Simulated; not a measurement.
# Bi_Al in AlN (F-43m): charge-transition levels and formation energies

Wanted: the transition levels of a substitutional impurity in AlN (F-43m), from a cell of 54 host atoms with 1 Al taken out and 1 Bi put in.

Method: place-levels on r2SCAN runs: charge-transition levels and formation energies with image-charge correction and potential alignment at the atomic sites; PAW set soft_1.

### Step 1. The structure

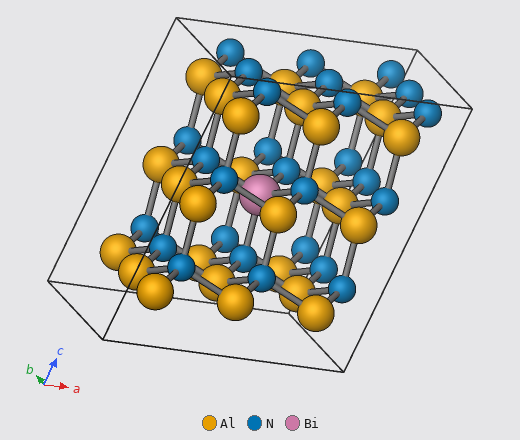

The cell as given, from a free direction (aluminium orange, nitrogen blue, bismuth pink).

The cell holds 54 atoms: 26 Al, 27 N and 1 Bi. Its edges and angles: a = 9.269 Å, b = 9.269 Å, c = 9.269 Å, α = 60.0°, β = 60.0°, γ = 60.0°. It derives from AlN (space group F-43m). Nearest the centre at fractional (0.333, 0.667, 0.667): Bi35 at 0.00 Å, N34 at 1.89 Å, N30 at 1.89 Å, N18 at 1.89 Å, N36 at 1.89 Å, Al23 at 3.09 Å, Al31 at 3.09 Å, Al5 at 3.09 Å.

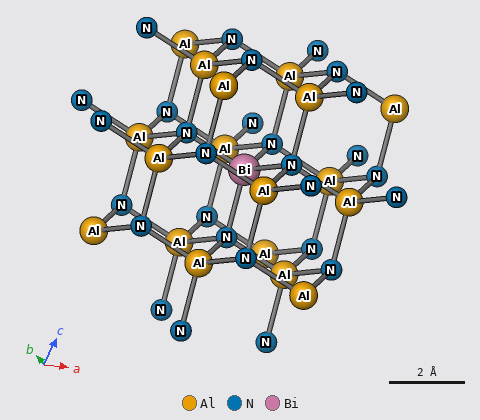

The atoms within 5 Å of the centre.

As a file:

```xyz
54
Lattice="0.0000 6.5542 6.5542 6.5542 0.0000 6.5542 6.5542 6.5542 0.0000" Properties=species:S:1:pos:R:3 pbc="T T T"
Al    0.0000    0.0000    0.0000
N     1.0924    1.0924    1.0924
Al    2.1847    2.1847    0.0000
N     3.2771    3.2771    1.0924
Al    4.3695    4.3695    0.0000
N     5.4618    5.4618    1.0924
Al    2.1847    0.0000    2.1847
N     3.2771    1.0924    3.2771
Al    4.3695    2.1847    2.1847
N     5.4618    3.2771    3.2771
Al    6.5542    4.3695    2.1847
N     7.6466    5.4618    3.2771
Al    4.3695    0.0000    4.3695
N     5.4618    1.0924    5.4618
Al    6.5542    2.1847    4.3695
N     7.6466    3.2771    5.4618
Al    8.7389    4.3695    4.3695
N     9.8313    5.4618    5.4618
Al    0.0000    2.1847    2.1847
N     1.0924    3.2771    3.2771
Al    2.1847    4.3695    2.1847
N     3.2771    5.4618    3.2771
Al    4.3695    6.5542    2.1847
N     5.4618    7.6466    3.2771
Al    2.1847    2.1847    4.3695
N     3.2771    3.2771    5.4618
Al    4.3695    4.3695    4.3695
N     5.4618    5.4618    5.4618
Al    6.5542    6.5542    4.3695
N     7.6466    7.6466    5.4618
Al    4.3695    2.1847    6.5542
N     5.4618    3.2771    7.6466
Al    6.5542    4.3695    6.5542
N     7.6466    5.4618    7.6466
Bi    8.7389    6.5542    6.5542
N     9.8313    7.6466    7.6466
Al    0.0000    4.3695    4.3695
N     1.0924    5.4618    5.4618
Al    2.1847    6.5542    4.3695
N     3.2771    7.6466    5.4618
Al    4.3695    8.7389    4.3695
N     5.4618    9.8313    5.4618
Al    2.1847    4.3695    6.5542
N     3.2771    5.4618    7.6466
Al    4.3695    6.5542    6.5542
N     5.4618    7.6466    7.6466
Al    6.5542    8.7389    6.5542
N     7.6466    9.8313    7.6466
Al    4.3695    4.3695    8.7389
N     5.4618    5.4618    9.8313
Al    6.5542    6.5542    8.7389
N     7.6466    7.6466    9.8313
Al    8.7389    8.7389    8.7389
N     9.8313    9.8313    9.8313
```

Known beforehand: the electronic dielectric constant, 4.64, and the static one, 8.51, computed on the host (DFPT, PBEsol, on the r2SCAN cell), and a cell off the functional's own equilibrium shifts the ionic part.

The cell's shortest repeat is 9.3 Å.

### Step 2. What was run first

Levels follow from differences of total energies between charge states, each relaxed by itself.

Random displacements of about 0.05 Å break the site symmetry at the start, so that the relaxation can reach a distorted minimum if there is one. Forces are taken at one point at (¼, ¼, ¼). The cell holds 1 electron more than the neutral one, with a uniform background that keeps it neutral on the whole. The electron count is odd, so at least one spin is unpaired; this run locks the moment at 1 μB.

The sampling was tested on the host first: at the k-points planned (1x1x1 shifted 0.25 0.25 0.25) its energy lies 0.045 eV an atom from the dense-mesh value, so the final energies take a denser sampling.

One state's input; the others differ in charge, spin, start and seed, and in occupations where the table says so.

qm1_M1.relax/input.yaml

```yaml
crystal:
  lattice:
    - [0.0, 6.55418986, 6.55418986]
    - [6.55418986, 0.0, 6.55418986]
    - [6.55418986, 6.55418986, 0.0]
  atoms:
    - { symbol: Al, position: [0.0, 0.0, 0.0] }
    - { symbol: "N", position: [0.08333333, 0.08333333, 0.08333333] }
    - { symbol: Al, position: [0.0, 0.0, 0.33333333] }
    - { symbol: "N", position: [0.08333333, 0.08333333, 0.41666667] }
    - { symbol: Al, position: [0.0, 0.0, 0.66666667] }
    - { symbol: "N", position: [0.08333333, 0.08333333, 0.75] }
    - { symbol: Al, position: [0.0, 0.33333333, 0.0] }
    - { symbol: "N", position: [0.08333333, 0.41666667, 0.08333333] }
    - { symbol: Al, position: [0.0, 0.33333333, 0.33333333] }
    - { symbol: "N", position: [0.08333333, 0.41666667, 0.41666667] }
    - { symbol: Al, position: [0.0, 0.33333333, 0.66666667] }
    - { symbol: "N", position: [0.08333333, 0.41666667, 0.75] }
    - { symbol: Al, position: [0.0, 0.66666667, 0.0] }
    - { symbol: "N", position: [0.08333333, 0.75, 0.08333333] }
    - { symbol: Al, position: [0.0, 0.66666667, 0.33333333] }
    - { symbol: "N", position: [0.08333333, 0.75, 0.41666667] }
    - { symbol: Al, position: [0.0, 0.66666667, 0.66666667] }
    - { symbol: "N", position: [0.08333333, 0.75, 0.75] }
    - { symbol: Al, position: [0.33333333, 0.0, 0.0] }
    - { symbol: "N", position: [0.41666667, 0.08333333, 0.08333333] }
    - { symbol: Al, position: [0.33333333, 0.0, 0.33333333] }
    - { symbol: "N", position: [0.41666667, 0.08333333, 0.41666667] }
    - { symbol: Al, position: [0.33333333, 0.0, 0.66666667] }
    - { symbol: "N", position: [0.41666667, 0.08333333, 0.75] }
    - { symbol: Al, position: [0.33333333, 0.33333333, 0.0] }
    - { symbol: "N", position: [0.41666667, 0.41666667, 0.08333333] }
    - { symbol: Al, position: [0.33333333, 0.33333333, 0.33333333] }
    - { symbol: "N", position: [0.41666667, 0.41666667, 0.41666667] }
    - { symbol: Al, position: [0.33333333, 0.33333333, 0.66666667] }
    - { symbol: "N", position: [0.41666667, 0.41666667, 0.75] }
    - { symbol: Al, position: [0.33333333, 0.66666667, 0.0] }
    - { symbol: "N", position: [0.41666667, 0.75, 0.08333333] }
    - { symbol: Al, position: [0.33333333, 0.66666667, 0.33333333] }
    - { symbol: "N", position: [0.41666667, 0.75, 0.41666667] }
    - { symbol: Bi, position: [0.33333333, 0.66666667, 0.66666667] }
    - { symbol: "N", position: [0.41666667, 0.75, 0.75] }
    - { symbol: Al, position: [0.66666667, 0.0, 0.0] }
    - { symbol: "N", position: [0.75, 0.08333333, 0.08333333] }
    - { symbol: Al, position: [0.66666667, 0.0, 0.33333333] }
    - { symbol: "N", position: [0.75, 0.08333333, 0.41666667] }
    - { symbol: Al, position: [0.66666667, 0.0, 0.66666667] }
    - { symbol: "N", position: [0.75, 0.08333333, 0.75] }
    - { symbol: Al, position: [0.66666667, 0.33333333, 0.0] }
    - { symbol: "N", position: [0.75, 0.41666667, 0.08333333] }
    - { symbol: Al, position: [0.66666667, 0.33333333, 0.33333333] }
    - { symbol: "N", position: [0.75, 0.41666667, 0.41666667] }
    - { symbol: Al, position: [0.66666667, 0.33333333, 0.66666667] }
    - { symbol: "N", position: [0.75, 0.41666667, 0.75] }
    - { symbol: Al, position: [0.66666667, 0.66666667, 0.0] }
    - { symbol: "N", position: [0.75, 0.75, 0.08333333] }
    - { symbol: Al, position: [0.66666667, 0.66666667, 0.33333333] }
    - { symbol: "N", position: [0.75, 0.75, 0.41666667] }
    - { symbol: Al, position: [0.66666667, 0.66666667, 0.66666667] }
    - { symbol: "N", position: [0.75, 0.75, 0.75] }
  host:
    repeats: [3, 3, 3]
    atoms:
      - { symbol: Al, position: [0.0, 0.0, 0.0] }
      - { symbol: "N", position: [0.25, 0.25, 0.25] }
total_charge: -1
basis:
  ecutwfc: 500
  xc_grid: 2
hamiltonian:
  xc: r2scan
  pseudopotentials: { kind: paw, paw: { folder: soft_1 } }
kpoints:
  mp_grid: { grid: [1, 1, 1], shift: [0.25, 0.25, 0.25] }
magnetization:
  spin_polarized: true
  initial_magnetization: 1
  spin_locking: { lock_magnetization: hard }
scf:
  occupations: { method: fixed }
  max_iter: 60
output:
  forces: true
  charged_corrections:
    epsilon: 4.64
    static_epsilon: 8.51
    defect_position: [0.333333, 0.666667, 0.666667]
relax:
  f_tol: 0.02
  max_steps: 80
  random_displacement: { amplitude: 0.05, seed: 8691 }
checkpoint:
  write: "../qm1_M1.relax.run"
  compress: false
  write_wavefunctions: true
  write_every: 100000
```

The run is started by

```console
dft run input.yaml --threads 4 --pin off --max-ram 7536MiB --backend cpu --events-out ev --progress --plain --runs-dir out
```

Defect states can disperse in a cell of this size, so the energy is taken again at a 2×2×2 shifted mesh, on the relaxed structure.

The run of this state that the levels use, under r2SCAN:

qm1_M1.point/input.yaml

```yaml
crystal:
  checkpoint: "../qm1_M1.relax.run"
  host: checkpoint
total_charge: -1
basis:
  ecutwfc: 500
  xc_grid: 2
hamiltonian:
  xc: r2scan
  pseudopotentials: { kind: paw, paw: { folder: soft_1 } }
kpoints:
  mp_grid: { grid: [2, 2, 2], shift: [0.5, 0.5, 0.5] }
magnetization:
  spin_polarized: true
  initial_magnetization: 1
  spin_locking: { lock_magnetization: hard }
scf:
  occupations: { method: fermi_dirac, width: 0.01 }
  max_iter: 60
output:
  forces: true
  eigenvalues: true
  charged_corrections:
    epsilon: 4.64
    static_epsilon: 8.51
    defect_position: [0.333333, 0.666667, 0.666667]
  eigenstates: { localisation: true }
  populations: true
  efg: {}
  band_densities: [{ bands: [v1, v1] }, { bands: [c1, c1] }]
  write_density: true
  write_potential: true
  volumetric_format: npy
checkpoint:
  read: "../qm1_M1.relax.run"
  write: "../qm1_M1.point.run"
  compress: false
  write_wavefunctions: false
  write_every: 100000
```

Relaxations under r2SCAN at one point at (¼, ¼, ¼); times on 4 threads of Arm Neoverse V1, shared host:

| charge | moment (μB) | occupations | outcome | steps | largest displacement against the far atoms (Å) | time |
| --- | --- | --- | --- | --- | --- | --- |
| −1 | 1 | fixed | converged | 27 | 0.40 | 9.1 min |
| 0 | 0 | fixed | converged | 8 | 0.35 | 71 s |
| +1 | 1 | fixed | converged | 6 | 0.28 | 2.1 min |

Single points under r2SCAN at a 2×2×2 shifted mesh; times on 4 threads of Arm Neoverse V1, shared host:

| charge | moment (μB) | occupations | outcome | time |
| --- | --- | --- | --- | --- |
| −1 | 1 | fermi-dirac | converged | 2.2 min |
| 0 | 0 | fermi-dirac | converged | 48 s |
| +1 | 1 | fermi-dirac | converged | 2 min |

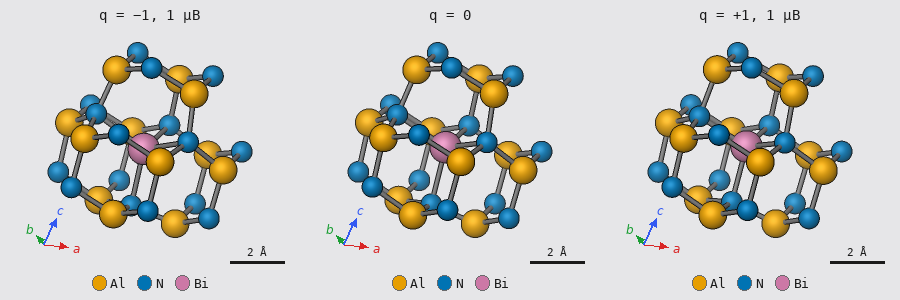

The structures near the centre after relaxation with r2SCAN, by charge.

Distances (Å) from Bi35 to the nearest atoms after relaxation with r2SCAN:

| charge | moment (μB) | 1. | 2. | 3. | 4. | 5. | 6. |
| --- | --- | --- | --- | --- | --- | --- | --- |
| −1 | 1 | N 2.23 | N 2.23 | N 2.23 | N 2.42 | Al 2.92 | Al 2.92 |
| 0 | 0 | N 2.21 | N 2.22 | N 2.22 | N 2.22 | Al 3.10 | Al 3.10 |
| +1 | 1 | N 2.15 | N 2.15 | N 2.15 | N 2.16 | Al 3.15 | Al 3.15 |

### Step 3. place-levels, r2SCAN

A charged cell interacts with its images and the background, and its potential has another zero than the host's. place-levels removes the first by a point-charge model, screened by the static dielectric constant since the ions have relaxed around the charge, and the second by comparing potentials at atoms far from the defect.

The host is a run of the defect-free crystal in the same cutoffs, grids and k-points, so that basis and sampling errors cancel in part in the differences. The host is run in a cell of 2 atoms on a matching mesh. Its band edges are searched through the zone by a band path, so the gap is smaller than, or equal to, that on the mesh. Chemical potentials are energies per atom of Al (fcc) and Bi (A7 rhombohedral), run with the same functional and cutoff.

levels.point.yaml

```yaml
host:
  run: host.point.run
states: [qm1_M1.point.run, q0.point.run, qp1_M1.point.run]
geometry_from:
  qm1_M1.point.run: qm1_M1.relax.run
  q0.point.run: q0.relax.run
  qp1_M1.point.run: qp1_M1.relax.run
  host.point.run: host.relax.run
chemical_potentials:
  Al:
    energy: -540.418346
    dataset: <sha256 of the dataset>
  Bi:
    energy: -12413.333252
    dataset: "<sha256 of the dataset>"
epsilon: 4.64
static_epsilon: 8.51
vertical:
  - { from: qm1_M1.point.run, to: qm1_M1.point_neutral.run }
  - { from: qp1_M1.point.run, to: qp1_M1.point_neutral.run }
```

The run is started by

```console
dft place-levels levels.point.yaml -- --threads 4 --pin off --max-ram 7536MiB
```

Numbers of over 12 decimals in the logs are rounded to 6 here.

Log:

```text
[... repeated set-up lines and file paths are left out, and long positions are rounded to six places ...]
(+1/0) 2.655 eV above the valence edge, 1.263 eV under the conduction edge
(0/-1) 4.252 eV above the valence edge, in the conduction band
formation energy of charge +1: +5.797 eV with the Fermi level at the valence edge
formation energy of charge 0: +8.452 eV with the Fermi level at the valence edge
formation energy of charge -1: +12.703 eV with the Fermi level at the valence edge
vertical -1 to 0: no energy, since no alignment is typed
  the change from vertical[0].from (qm1_M1.point.run) to vertical[0].to (qm1_M1.point_neutral.run): by its potential at epsilon 4.64 it stands at 0.330 0.665 0.665, with an rms radius of about 1.9 Å (1.1 1.1 1.1 Å across the planes of the cell's vectors); [...]
vertical +1 to 0: no energy, since no alignment is typed
  the change from vertical[1].from (qp1_M1.point.run) to vertical[1].to (qp1_M1.point_neutral.run): by its potential at epsilon 4.64 it stands at 0.386 0.718 0.719, with an rms radius of about 1.5 Å (0.9 0.9 0.9 Å across the planes of the cell's vectors); [...]
  edges by r2scan, gap 3.918 eV; the host is sampled to repeats of 18.54 Å
  the defect's cells are sampled to repeats of 18.54 Å, like sampling
  charge +1: -36941.6531 eV with its correction of +0.821 eV, at epsilon 8.51, aligned at sites: +0.5254 eV, mean over 19 atomic sites at or beyond 4.63 Å from the host's site at [0.3332, 0.6666, 0.6666] by the defect at [0.3333, 0.6667, 0.6667], with [...]
  charge 0: +0.000 eV for its dipole among its images, +0.000 omitted
  charge -1: -36921.3450 eV with its correction of -0.314 eV, at epsilon 8.51, aligned at sites: +0.6098 eV, mean over 19 atomic sites at or beyond 4.63 Å from the host's site at [0.3332, 0.6666, 0.6666] by the defect at [0.3333, 0.6667, 0.6667], with [...]
  of states[2] (qp1_M1.point.run): its alignment with the host at atomic sites is doubtful: the mean over the far sites moves by +0.1090 eV from their farther parts to their nearer, more than 0.05 eV. [...]
  of states[1] (q0.point.run): its alignment with the host at atomic sites is doubtful: the mean over the far sites moves by +0.2793 eV from their farther parts to their nearer, more than 0.05 eV. [...]
  of states[0] (qm1_M1.point.run): its alignment with the host at atomic sites is doubtful: the mean over the far sites moves by +0.3667 eV from their farther parts to their nearer, more than 0.05 eV. [...]
  of vertical[0].from (qm1_M1.point.run): stability_check_not_made
  of vertical[1].from (qp1_M1.point.run): stability_check_not_made
```

It took 0.37 s on 4 threads of Arm Neoverse V1, shared host.

Levels between the charges placed, in eV above the valence top:

|  | gap (eV) | (+1/0) | (0/−1) |
| --- | --- | --- | --- |
| r2SCAN | 3.92 | 2.65 | 4.25 |

Corrections by state:

| charge | moment (μB) | image terms and alignment (eV) | band filling (eV) | ε used | over the lowest of its charge, as the program ranks them, band filling apart (eV) |
| --- | --- | --- | --- | --- | --- |
| +1 | 1.0 | 0.821 | - | 8.51 | 0.000 |
| 0 | 0.0 | 0.000 | - | - | 0.000 |
| −1 | 1.0 | -0.314 | - | 8.51 | 0.000 |

The charged structures listed were also run neutral, and place-levels reads from each pair, by the potential or the spins, how wide the charge is by which they differ; that can be the carrier of either run.

| charge | rms radius (Å) | spread where it is widest against the cell (Å) | wide from (Å) | reading |
| --- | --- | --- | --- | --- |
| +1 | 1.5 | 0.87 | 1.31 | narrow |
| −1 | 1.9 | 1.08 | 1.31 | narrow |

The neutral runs of these pairs need not share the spin of the lowest neutral state, and very wide values only mean spread over the cell.

From the program's caveats on the states, each cut to its opening words:

- charge +1 (1 μB): its alignment with the host at atomic sites is doubtful: the mean over the far sites moves by +0.1090 eV from their farther parts to their nearer, more than [...]
- charge +1 (1 μB), −1 (1 μB): flagged: stability check not made
- charge 0: its alignment with the host at atomic sites is doubtful: the mean over the far sites moves by +0.2793 eV from their farther parts to their nearer, more than [...]
- charge −1 (1 μB): its alignment with the host at atomic sites is doubtful: the mean over the far sites moves by +0.3667 eV from their farther parts to their nearer, more than [...]

Chemical potentials of the elements' reference phases, run alike. Formation energy by charge state (elemental references; gap 3.92 eV):

| charge | at valence top (eV) | at conduction bottom (eV) | correction included (eV) |
| --- | --- | --- | --- |
| +1 | 5.80 | 9.71 | 0.82 |
| 0 | 8.45 | 8.45 | 0.00 |
| −1 | 12.70 | 8.79 | -0.31 |

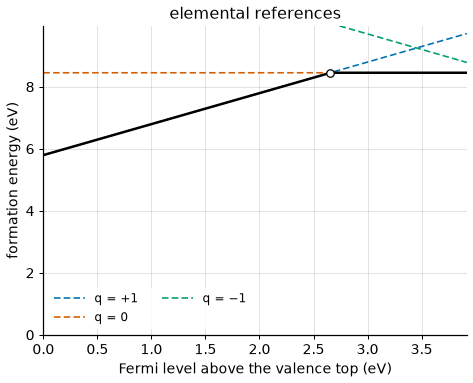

Formation energy against Fermi level; the thick line follows the lowest charge state and circles mark the transition levels.

The charge transition levels (eV, zero at the valence-band top of the host):

|  | conduction bottom | valence top |
| --- | --- | --- |
| Bi_Al | 3.92 | 0.00 |

|  | level | energy (eV) |
| --- | --- | --- |
| Bi_Al | (+1/0) | 2.65 |
| Bi_Al | (0/−1) | 4.25 |

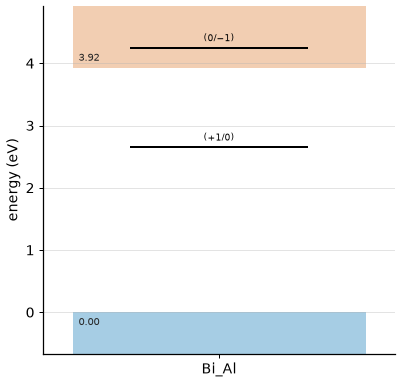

Charge transition levels. Shaded: valence and conduction bands.

### Step 4. Effect of the sampling

The relaxations' own energies give the levels at their sampling, for comparison.

levels.relax_mesh.yaml

```yaml
host:
  run: host.relax.run
states: [qm1_M1.relax.run, q0.relax.run, qp1_M1.relax.run]
chemical_potentials:
  Al:
    energy: -540.418346
    dataset: <sha256 of the dataset>
  Bi:
    energy: -12413.333252
    dataset: "<sha256 of the dataset>"
```

The run is started by

```console
dft place-levels levels.relax_mesh.yaml -- --threads 4 --pin off --max-ram 7536MiB
```

Log:

```text
(+1/0) 2.375 eV above the valence edge, 1.495 eV under the conduction edge
(0/-1) 4.213 eV above the valence edge, in the conduction band
formation energy of charge +1: +5.856 eV with the Fermi level at the valence edge
formation energy of charge 0: +8.231 eV with the Fermi level at the valence edge
formation energy of charge -1: +12.444 eV with the Fermi level at the valence edge
  edges by r2scan, gap 3.870 eV; the host is sampled to repeats of 9.27 Å
[... the lines on each state left out ...]
```

The job ended after 0.12 s (4 threads).

Levels between neighbouring charges, in eV above the valence top:

|  | gap (eV) | (+1/0) | (0/−1) |
| --- | --- | --- | --- |
| one point at (¼, ¼, ¼) | 3.87 | 2.37 | 4.21 |
| a 2×2×2 shifted mesh | 3.92 | 2.65 | 4.25 |

Going from one point at (¼, ¼, ¼) to a 2×2×2 shifted mesh moves the levels that carry no band-filling term by up to 0.28 eV and formation energies against the elements by up to 0.26 eV.

### Step 5. Outcome

```yaml
gap_of_the_host: 3.92 eV (r2SCAN)
level_plus_1_over_0: 2.65 eV above the valence top
level_0_minus_1: 4.25 eV above the valence top, past the conduction bottom
lowest_of_the_charges_placed_just_above_the_valence_top_0p02_ev: +1
lowest_of_the_charges_placed_just_below_the_conduction_bottom_0p02_ev: 0
lowest_formation_energy_at_mid_gap_of_the_charges_run_elemental_references: 7.76 eV
```

What this shows: Of the charges placed (−1, 0 and +1), the lowest changes at 2.65 eV (+1/0) above the valence top, in a gap of 3.92 eV. Charges above +1 were not placed, so these runs say nothing of levels that involve them. States placed: +1 at 1 μB; 0 at 0 μB; −1 at 1 μB. Other spin states or structures, where not listed, weren't placed. Bi is taken at its element; compounds, which aren't counted here, bound the chemical potentials and would shift these formation energies. Going from one point at (¼, ¼, ¼) to a 2×2×2 shifted mesh moves the levels that carry no band-filling term by up to 0.28 eV and formation energies against the elements by up to 0.26 eV. The program doubts the alignment of potentials for at least one state, a sign that the cell is small. Keep in mind: r2SCAN makes the gap too small and tends to spread out bound carriers; where a gas molecule sets a chemical potential or the host's formation energy, its binding is uncorrected; spin–orbit coupling, which can matter with heavy atoms, is left out; force components of up to 0.24 eV/Å remain in a run at the final settings.

[Logs are printed without paths, hosts, clocks, repeated set-up lines and the standing remarks that a program may print on its own settings, such as how far it seeks lower states.]

[Hosts, paths, dates, database ids (printed as entryN), source tags and the programs' standing remarks are cut or masked in the printed files.]

[Where a table of states has a column of steps, it counts the stored structures, which are thinned; the runs took as many ionic steps or more.]

[A defect's name tells the site on which it was built; relaxed atoms can leave that site.]

[For some hosts the program warned that the k-mesh of the response run may be too coarse for force constants and the static dielectric constant; such warnings are not shown here.]
